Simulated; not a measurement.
# Relaxation around Cs on the Na site in Na₂MoO₄

Cs on the Na site in Na₂MoO₄, a crystal with space group Fd3̄m: charge state +1, in a supercell of 56 atoms whose total spin moment was set to 1 μB. The atoms were relaxed with PBEsol.

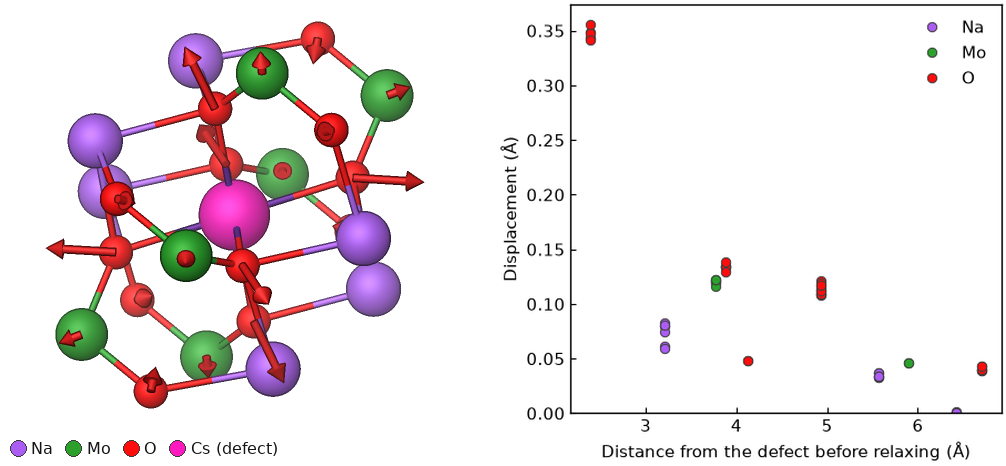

Left: the surroundings of the defect before relaxing, with arrows 4 times as long as the displacements. Right: how far each other atom moves.

The nearest neighbours of the Cs atom are six O. Their distance from it grows from 2.39 to 2.71 Å on average. The largest displacement of another atom is 0.36 Å; beyond 4.5 Å, half the shortest distance between a defect and its periodic image, no atom moves by more than 0.13 Å.

Measured cost: 6.3 min on 4 threads of Arm Neoverse N1, shared host (relaxation of atoms, PBEsol, spin-polarised, CsNa15Mo8O32, 56 atoms, charge +1, k-mesh 1×1×1, cutoff 420 eV).
